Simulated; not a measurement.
## Geometry relaxation, with input and output: Ti₃GeC₂ (part 1 of 2)

The run: geometry relaxation of Ti₃GeC₂ (12 atoms in the cell). Method and program: DFT, PBE, plane waves, PAW, no spin polarisation.

The structure derives from a Materials Project entry. Figures and captions count atoms from 1; the log counts them from 0 in places.

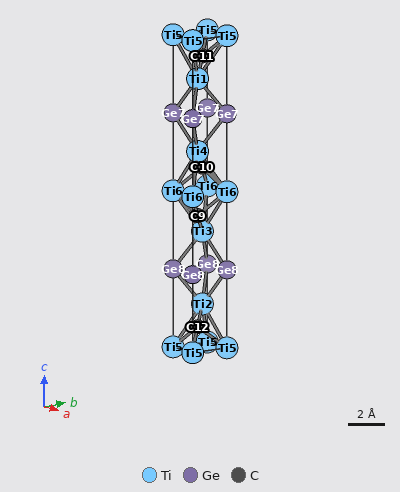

Fig. 1: The starting structure (ball-and-stick view of the cell of the calculation, seen slightly off an axis; atoms are numbered from 1 in the order of the input).

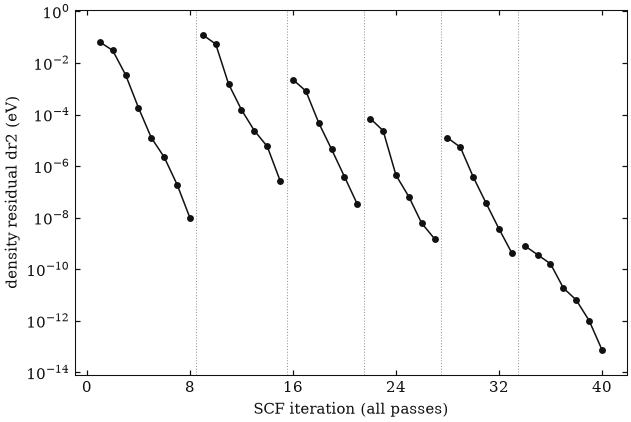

Fig. 2: Convergence of the self-consistent field: density residual dr2 against the SCF iteration. The dotted lines part the SCF passes of the relaxation: geometry steps, rejected trials and re-solves on a re-selected basis. The 6 passes take 6 to 8 iterations each, 40 in all.

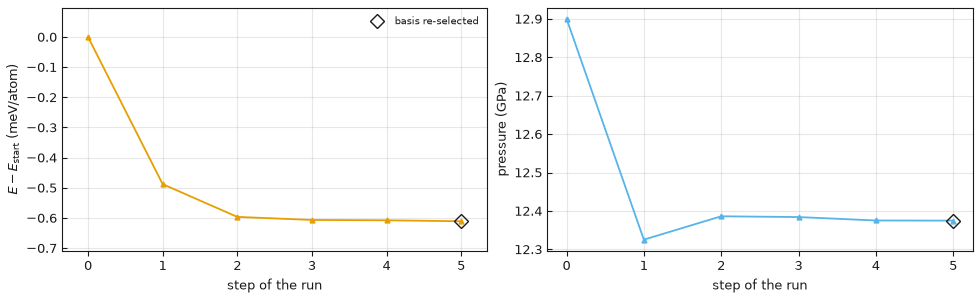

Fig. 3: Progress of the relaxation, step by step (the first geometry is step 0 here and step 1 in the log).

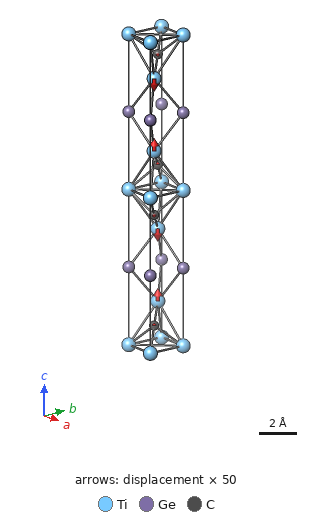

Fig. 4: The starting structure with the displacements as red arrows, magnified 50 times (ball-and-stick view of the cell of the calculation, seen slightly off an axis). After 4 geometry steps the energy has fallen by 0.6 meV per atom. The largest force component goes from 0.26 to under 0.0001 eV/Å. Pressure: 12.90 GPa at the start and 12.37 GPa at the end. The largest moves relative to the cell, 0.015 Å, are those of Ti1, Ti2, Ti3 and Ti4. Largest moves by element: Ti 0.015 Å, C 0.003 Å. Ge stays in place. The drawn cell changes at constant volume: a = b 3.036 → 3.037 Å (0.0 %), c 17.497 → 17.490 Å (0.0 %). Among the contacts that change: Ti1–Ge7 2.688 → 2.677 Å, Ti1–Ti5 2.921 → 2.932 Å, Ti1–C11 2.058 → 2.064 Å. The space group stays P6_3/mmc (No. 194). A last SCF at the same geometry on a re-selected plane-wave basis shifts the energy by next to nothing (0.0 meV per atom). (Atoms are counted from 1 in the order of the input.)

The input that produced these results follows, with the program's output.

**Input**
```yaml
crystal:
  lattice:
    - [3.0361716453, 0.0, 0.0]
    - [-1.5180858227, 2.629401775, 0.0]
    - [0.0, 0.0, 17.4968040392]
  atoms:
    - { symbol: Ti, position: [0.6666666667, 0.3333333333, 0.866493403] }
    - { symbol: Ti, position: [0.3333333333, 0.6666666667, 0.133506597] }
    - { symbol: Ti, position: [0.3333333333, 0.6666666667, 0.366493403] }
    - { symbol: Ti, position: [0.6666666667, 0.3333333333, 0.633506597] }
    - { symbol: Ti, position: [0.0, 0.0, 0.0] }
    - { symbol: Ti, position: [0.0, 0.0, 0.5] }
    - { symbol: Ge, position: [0.0, 0.0, 0.75] }
    - { symbol: Ge, position: [0.0, 0.0, 0.25] }
    - { symbol: C, position: [0.6666666667, 0.3333333333, 0.4281316646] }
    - { symbol: C, position: [0.3333333333, 0.6666666667, 0.5718683354] }
    - { symbol: C, position: [0.3333333333, 0.6666666667, 0.9281316646] }
    - { symbol: C, position: [0.6666666667, 0.3333333333, 0.0718683354] }
basis:
  ecutwfc: 420
kpoints:
  mp_grid: { grid: [6, 6, 1] }
hamiltonian:
  xc: pbe
scf:
  occupations: { method: fermi_dirac, width: 0.15 }
output:
  forces: true
  stress: true
  eigenvalues: true
  write_density: true
  write_potential: true
  elf: true
  volumetric_format: npy
relax:
  adjacent_minimum: "off"
  f_tol: 0.01
  max_steps: 30
  cell: { stress_tol: 0.1, fix: [volume] }
```

Run as:
```bash
dft run input.yaml --threads 1 --pin off --max-ram 2560MiB --backend cpu --events-out ev --progress --plain --runs-dir out
```

**Log**
```
band count auto-derived: 72 (N_el = 116.0; filled up to band 58; 70 by the electrons, moments and atoms)
Engine: dft, x86_64-unknown-linux-gnu
Pseudopotentials: kind: paw
Pseudopotential: Ti, paw, valence charge 12, recommended cutoff 420 eV (normal), Ti.paw
Pseudopotential: Ge, paw, valence charge 14, recommended cutoff 420 eV (normal), Ge.paw
Pseudopotential: C, paw, valence charge 4, recommended cutoff 420 eV (normal), C.paw
Functional definition: PBE
  parameter kappa = 0.804
  parameter beta = 0.06672455060314922
  exchange = pbe_x(kappa = kappa, mu = beta*pi^2/3)
  correlation = pbe_c(beta = beta)
Crystal: 12 atoms, lattice volume = 139.683 Å³
Basis set: ecut = 420 eV, 2699 PW (Γ), exchange–correlation on 48×48×240 points (8 copies of the dense FFT grid, shifted against one another)
Bands: 72, of which v1, the nominal top of the filled ones, is band 58 counted from 1 (57 counted from 0)
Symmetry: 24 space group operations
Space group: P63/mmc (ITA 194), of the structure as read, at distance tolerance 5.2e-5 Å
k-points: 7 of 36
Non-local potential: Ti, projectors of the file, l = 0: 3, l = 1: 2, l = 2: 3, l = 3: 1
Non-local potential: Ge, projectors of the file, l = 0: 2, l = 1: 2, l = 2: 3, l = 3: 1
Non-local potential: C, projectors of the file, l = 0: 2, l = 1: 2, l = 2: 1
PAW form: soft (Blöchl's): semilocal exchange-correlation on the pseudo side does not see the compensation charge
PAW one-centre angular grid: Ti, 590 points (default); XC on 64 Gauss nodes
PAW one-centre angular grid: Ge, 590 points (default); XC on 64 Gauss nodes
PAW one-centre angular grid: C, 110 points (default); XC on 64 Gauss nodes
Initial density: superposition of atomic densities (neutral atoms: chi_scale 0, normalization atom), corrected by the library's trained network
Initial wavefunctions: pseudopotential atomic-orbital guess
Functional: x = pbe(κ = 0.804, μ = 0.2195149727645171), c = pbe(β = 0.06672455060314922)
SCF iter   1: F=—  HF=-24601.793779 eV  |F-HF|=—  |Δ(HF+E_count)|=         —  Δρ=2.97e-3  dr2=6.56e-2  ethr=1.77e-3  ⟨swp⟩=4.3  Hψ=1852  notcnv=0
preconditioner: auto → Kerker (q_TF=auto, 2.645 Å⁻¹)  [metal: Δε(μ)=0.208 eV  Ē_g=12.414 eV  σ=0.150 eV  W_gap=0.33  n_scr=56 (ndim 8)  ℏωp=25.9 eV  f_vac=0.000  D(μ)=3.76/eV (n_scr^D=12)]
SCF iter   2: F=—  HF=-24601.788496 eV  |F-HF|=—  |Δ(HF+E_count)|=   5.28e-3  Δρ=1.61e-3  dr2=3.09e-2  ethr=5.66e-5  ⟨swp⟩=1.1  Hψ=582  notcnv=0
SCF iter   3: F=—  HF=-24601.785607 eV  |F-HF|=—  |Δ(HF+E_count)|=   2.89e-3  Δρ=8.33e-4  dr2=3.50e-3  ethr=2.66e-5  ⟨swp⟩=2.0  Hψ=580  notcnv=0
SCF iter   4: F=—  HF=-24601.785158 eV  |F-HF|=—  |Δ(HF+E_count)|=   4.48e-4  Δρ=2.31e-4  dr2=1.86e-4  ethr=3.01e-6  ⟨swp⟩=2.1  Hψ=630  notcnv=0
SCF iter   5: F=—  HF=-24601.785138 eV  |F-HF|=—  |Δ(HF+E_count)|=   2.01e-5  Δρ=8.12e-5  dr2=1.26e-5  ethr=1.61e-7  ⟨swp⟩=2.0  Hψ=704  notcnv=0
SCF iter   6: F=—  HF=-24601.785215 eV  |F-HF|=—  |Δ(HF+E_count)|=   7.64e-5  Δρ=3.61e-5  dr2=2.24e-6  ethr=1.09e-8  ⟨swp⟩=2.0  Hψ=747  notcnv=0
SCF iter   7: F=—  HF=-24601.785214 eV  |F-HF|=—  |Δ(HF+E_count)|=   3.60e-7  Δρ=1.01e-5  dr2=1.94e-7  ethr=1.93e-9  ⟨swp⟩=2.0  Hψ=740  notcnv=0
SCF iter   8: F=-24601.785214 eV  HF=-24601.785214 eV  |F-HF|=5.73e-9  |Δ(HF+E_count)|=   2.19e-8  Δρ=2.02e-6  dr2=9.82e-9  ethr=8.62e-11  ⟨swp⟩=8.7  Hψ=2723  notcnv=0
SCF 1 converged in 8 iterations: F = -24601.785214 eV  dr2 = 9.82e-9
  greatest PAW one-centre occupation: 0.999 electrons in one spin orbital (limit 2), on the Ti atom at site 5 (counted from 0), in its partial waves of l = 0
relax step   1: F+E_penalty+E_count = -24601.78521426 eV  Δ(F+E_penalty+E_count) = +0.000e0 eV  max|allowed force component| = 2.562e-1 eV/Å  Δτ_max = 0.0000 Å  P = +12.901 GPa  Ω = 139.683 Å³  fix = [volume]  reactions: volume +12.901 GPa  (8 SCF iters, dr2 threshold 1.00e-7 eV, accepted)
Initial density: handed on by an earlier stage of this run
Initial wavefunctions: those handed on with the density
iter 1 solved again at ethr=1.14e-4 eV; its pass at ethr=3.10e-3 eV (dr2=1.32e-1 eV) is discarded
SCF iter   1: F=—  HF=-24601.801646 eV  |F-HF|=—  |Δ(HF+E_count)|=         —  Δρ=3.45e-3  dr2=1.24e-1  ethr=1.14e-4  ⟨swp⟩=1.3  Hψ=1737  notcnv=0
preconditioner: auto → Kerker (q_TF=auto, 2.645 Å⁻¹)  [metal: Δε(μ)=0.093 eV  Ē_g=12.442 eV  σ=0.150 eV  W_gap=0.15  n_scr=56 (ndim 8)  ℏωp=25.9 eV  f_vac=0.000  D(μ)=3.96/eV (n_scr^D=12)]
SCF iter   2: F=—  HF=-24601.795729 eV  |F-HF|=—  |Δ(HF+E_count)|=   5.92e-3  Δρ=1.94e-3  dr2=5.44e-2  ethr=1.07e-4  ⟨swp⟩=1.0  Hψ=504  notcnv=0
SCF iter   3: F=—  HF=-24601.791203 eV  |F-HF|=—  |Δ(HF+E_count)|=   4.53e-3  Δρ=4.91e-4  dr2=1.54e-3  ethr=4.69e-5  ⟨swp⟩=1.9  Hψ=541  notcnv=0
SCF iter   4: F=—  HF=-24601.791022 eV  |F-HF|=—  |Δ(HF+E_count)|=   1.81e-4  Δρ=2.66e-4  dr2=1.54e-4  ethr=1.33e-6  ⟨swp⟩=2.0  Hψ=743  notcnv=0
SCF iter   5: F=—  HF=-24601.791072 eV  |F-HF|=—  |Δ(HF+E_count)|=   4.92e-5  Δρ=9.72e-5  dr2=2.39e-5  ethr=1.33e-7  ⟨swp⟩=2.0  Hψ=739  notcnv=0
SCF iter   6: F=—  HF=-24601.791070 eV  |F-HF|=—  |Δ(HF+E_count)|=   2.09e-6  Δρ=6.03e-5  dr2=5.85e-6  ethr=2.06e-8  ⟨swp⟩=2.0  Hψ=743  notcnv=0
SCF iter   7: F=-24601.791068 eV  HF=-24601.791068 eV  |F-HF|=1.06e-7  |Δ(HF+E_count)|=   1.31e-6  Δρ=1.37e-5  dr2=2.75e-7  ethr=1.03e-9  ⟨swp⟩=9.0  Hψ=3325  notcnv=0
SCF 2 converged in 7 iterations: F = -24601.791068 eV  dr2 = 2.75e-7
  greatest PAW one-centre occupation: 0.999 electrons in one spin orbital (limit 2), on the Ti atom at site 4 (counted from 0), in its partial waves of l = 0
relax step   2: F+E_penalty+E_count = -24601.79106808 eV  Δ(F+E_penalty+E_count) = -5.854e-3 eV  max|allowed force component| = 7.187e-2 eV/Å  Δτ_max = 0.0168 Å  P = +12.325 GPa  Ω = 139.683 Å³  energy of the carried Pulay correction = -2.518e-17 eV  fix = [volume]  reactions: volume +12.325 GPa  (7 SCF iters, dr2 threshold 1.20e-6 eV, accepted)
iter 1 solved again at ethr=2.00e-6 eV; its pass at ethr=3.10e-3 eV (dr2=2.33e-3 eV) is discarded
SCF iter   1: F=—  HF=-24601.792463 eV  |F-HF|=—  |Δ(HF+E_count)|=         —  Δρ=5.58e-4  dr2=2.28e-3  ethr=2.00e-6  ⟨swp⟩=2.6  Hψ=2319  notcnv=0
preconditioner: auto → Kerker (q_TF=auto, 2.645 Å⁻¹)  [metal: Δε(μ)=0.124 eV  Ē_g=12.444 eV  σ=0.150 eV  W_gap=0.20  n_scr=56 (ndim 8)  ℏωp=25.9 eV  f_vac=0.000  D(μ)=3.84/eV (n_scr^D=12)]
SCF iter   2: F=—  HF=-24601.792348 eV  |F-HF|=—  |Δ(HF+E_count)|=   1.15e-4  Δρ=2.90e-4  dr2=8.24e-4  ethr=1.96e-6  ⟨swp⟩=1.0  Hψ=504  notcnv=0
SCF iter   3: F=—  HF=-24601.792377 eV  |F-HF|=—  |Δ(HF+E_count)|=   2.91e-5  Δρ=6.55e-5  dr2=4.81e-5  ethr=7.10e-7  ⟨swp⟩=1.6  Hψ=511  notcnv=0
SCF iter   4: F=—  HF=-24601.792371 eV  |F-HF|=—  |Δ(HF+E_count)|=   5.78e-6  Δρ=3.21e-5  dr2=4.50e-6  ethr=4.14e-8  ⟨swp⟩=2.0  Hψ=577  notcnv=0
iter 5 did not close the SCF: its close was put off for the readings that it lacked (scf_convergence_deferred on its scf_iter line)
SCF iter   5: F=-24601.792370 eV  HF=-24601.792371 eV  |F-HF|=3.25e-7  |Δ(HF+E_count)|=   8.37e-7  Δρ=1.31e-5  dr2=3.90e-7  ethr=3.88e-9  ⟨swp⟩=2.0  Hψ=742  notcnv=0
SCF iter   6: F=-24601.792371 eV  HF=-24601.792371 eV  |F-HF|=4.24e-8  |Δ(HF+E_count)|=   6.70e-8  Δρ=5.03e-6  dr2=3.32e-8  ethr=3.36e-10  ⟨swp⟩=6.4  Hψ=3070  notcnv=0
SCF 3 converged in 6 iterations: F = -24601.792371 eV  dr2 = 3.32e-8
relax step   3: F+E_penalty+E_count = -24601.79237055 eV  Δ(F+E_penalty+E_count) = -1.302e-3 eV  max|allowed force component| = 3.484e-2 eV/Å  Δτ_max = 0.0020 Å  P = +12.386 GPa  Ω = 139.683 Å³  energy of the carried Pulay correction = +3.273e-15 eV  fix = [volume]  reactions: volume +12.386 GPa  (6 SCF iters, dr2 threshold 9.98e-7 eV, accepted)
iter 1 solved again at ethr=5.78e-8 eV; its pass at ethr=3.10e-3 eV (dr2=6.71e-5 eV) is discarded
SCF iter   1: F=—  HF=-24601.792457 eV  |F-HF|=—  |Δ(HF+E_count)|=         —  Δρ=1.42e-4  dr2=7.05e-5  ethr=5.78e-8  ⟨swp⟩=2.1  Hψ=1857  notcnv=0
preconditioner: auto → Kerker (q_TF=auto, 2.645 Å⁻¹)  [metal: Δε(μ)=0.120 eV  Ē_g=12.446 eV  σ=0.150 eV  W_gap=0.19  n_scr=56 (ndim 8)  ℏωp=25.9 eV  f_vac=0.000  D(μ)=3.85/eV (n_scr^D=12)]
SCF iter   2: F=—  HF=-24601.792496 eV  |F-HF|=—  |Δ(HF+E_count)|=   3.98e-5  Δρ=7.72e-5  dr2=2.39e-5  ethr=5.78e-8  ⟨swp⟩=1.0  Hψ=504  notcnv=0
SCF iter   3: F=—  HF=-24601.792493 eV  |F-HF|=—  |Δ(HF+E_count)|=   3.31e-6  Δρ=1.06e-5  dr2=4.46e-7  ethr=2.06e-8  ⟨swp⟩=2.0  Hψ=613  notcnv=0
iter 4 did not close the SCF: its close was put off for the readings that it lacked (scf_convergence_deferred on its scf_iter line)
SCF iter   4: F=-24601.792493 eV  HF=-24601.792493 eV  |F-HF|=6.90e-8  |Δ(HF+E_count)|=   6.37e-8  Δρ=4.79e-6  dr2=6.52e-8  ethr=3.84e-10  ⟨swp⟩=2.0  Hψ=741  notcnv=0
iter 5 did not close the SCF: its close was put off for the readings that it lacked (scf_convergence_deferred on its scf_iter line)
SCF iter   5: F=-24601.792493 eV  HF=-24601.792493 eV  |F-HF|=6.23e-9  |Δ(HF+E_count)|=   1.57e-8  Δρ=1.60e-6  dr2=6.08e-9  ethr=5.62e-11  ⟨swp⟩=2.0  Hψ=729  notcnv=0
SCF iter   6: F=-24601.792493 eV  HF=-24601.792493 eV  |F-HF|=1.25e-9  |Δ(HF+E_count)|=   1.88e-9  Δρ=6.08e-7  dr2=1.52e-9  ethr=5.24e-12  ⟨swp⟩=5.1  Hψ=2529  notcnv=0
SCF 4 converged in 6 iterations: F = -24601.792493 eV  dr2 = 1.52e-9
relax step   4: F+E_penalty+E_count = -24601.79249294 eV  Δ(F+E_penalty+E_count) = -1.224e-4 eV  max|allowed force component| = 1.125e-2 eV/Å  Δτ_max = 0.0013 Å  P = +12.384 GPa  Ω = 139.683 Å³  energy of the carried Pulay correction = +6.546e-16 eV  fix = [volume]  reactions: volume +12.384 GPa  (6 SCF iters, dr2 threshold 7.59e-8 eV, accepted)
iter 1 solved again at ethr=1.16e-8 eV; its pass at ethr=3.10e-3 eV (dr2=1.35e-5 eV) is discarded
SCF iter   1: F=—  HF=-24601.792420 eV  |F-HF|=—  |Δ(HF+E_count)|=         —  Δρ=5.99e-5  dr2=1.26e-5  ethr=1.16e-8  ⟨swp⟩=2.3  Hψ=1875  notcnv=0
preconditioner: auto → Kerker (q_TF=auto, 2.645 Å⁻¹)  [metal: Δε(μ)=0.119 eV  Ē_g=12.446 eV  σ=0.150 eV  W_gap=0.19  n_scr=56 (ndim 8)  ℏωp=25.9 eV  f_vac=0.000  D(μ)=3.85/eV (n_scr^D=12)]
SCF iter   2: F=—  HF=-24601.792470 eV  |F-HF|=—  |Δ(HF+E_count)|=   5.06e-5  Δρ=3.37e-5  dr2=5.42e-6  ethr=1.08e-8  ⟨swp⟩=1.1  Hψ=505  notcnv=0
SCF iter   3: F=—  HF=-24601.792507 eV  |F-HF|=—  |Δ(HF+E_count)|=   3.67e-5  Δρ=6.90e-6  dr2=3.81e-7  ethr=4.67e-9  ⟨swp⟩=2.0  Hψ=621  notcnv=0
SCF iter   4: F=—  HF=-24601.792507 eV  |F-HF|=—  |Δ(HF+E_count)|=   3.96e-8  Δρ=3.13e-6  dr2=3.66e-8  ethr=3.29e-10  ⟨swp⟩=2.0  Hψ=739  notcnv=0
iter 5 did not close the SCF: its close was put off for the readings that it lacked (scf_convergence_deferred on its scf_iter line)
SCF iter   5: F=-24601.792507 eV  HF=-24601.792507 eV  |F-HF|=3.87e-9  |Δ(HF+E_count)|=   8.49e-9  Δρ=1.08e-6  dr2=3.70e-9  ethr=3.16e-11  ⟨swp⟩=2.0  Hψ=686  notcnv=0
SCF iter   6: F=-24601.792507 eV  HF=-24601.792507 eV  |F-HF|=2.91e-10  |Δ(HF+E_count)|=  7.79e-10  Δρ=4.42e-7  dr2=4.25e-10  ethr=3.19e-12  ⟨swp⟩=4.9  Hψ=2360  notcnv=0
SCF 5 converged in 6 iterations: F = -24601.792507 eV  dr2 = 4.25e-10
relax step   5: F+E_penalty+E_count = -24601.79250692 eV  Δ(F+E_penalty+E_count) = -1.398e-5 eV  max|allowed force component| = 3.913e-5 eV/Å  Δτ_max = 0.0005 Å  P = +12.375 GPa  Ω = 139.683 Å³  energy of the carried Pulay correction = +2.518e-16 eV  fix = [volume]  reactions: volume +12.375 GPa  (6 SCF iters, accepted)
Initial wavefunctions: pseudopotential atomic-orbital guess (no wavefunctions were taken with the density)
iter 1 solved again at ethr=1.48e-8 eV; its pass at ethr=3.10e-3 eV (dr2=1.72e-5 eV) is discarded
```

Timing: the PBE fixed-volume relaxation behind this (12 atoms in its input) took 31 s of wall time on one thread of AMD EPYC 7R43 (Zen 3), with a peak memory of 0.53 GiB. The host was shared, so the time is rough. The program was a development build.
